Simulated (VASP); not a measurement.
# Which axis? Three views of SmS

SmS in the trigonal space group R3̄m; a = 3.966 Å and c = 9.776 Å. Cell and atoms were relaxed with LDA in VASP.

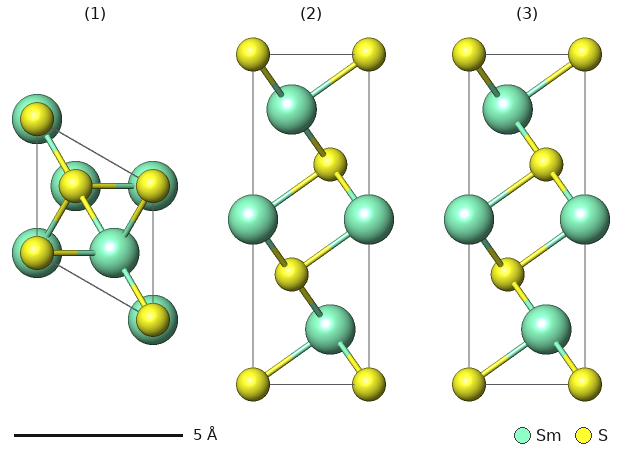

## Read from the plot

1. Which panel looks down c?

## Answers

1. Panel (1). Down c the outline of a hexagonal cell is a rhombus with angles of 60° and 120°, 3.97 Å on a side. The other two show rectangles of 3.43 by 9.78 Å, since a and b make an angle of 120° and so one of them is seen foreshortened.

Atoms that lie behind one another merge in such a view: the 16 balls drawn show at 10 places down a, 10 places down b and 6 places down c.

The structure is taken as given: this run doesn't tell whether it is the form that the compound takes at room conditions.

Run time: 3.4 min on 8 MPI ranks of Intel Xeon Platinum 8259CL at 2.50GHz (Skylake/Cascade Lake), shared host (VASP, cell relaxation, LDA, spin-polarised, SmS, 4 atoms, k-mesh 10×10×10, cutoff 450 eV).
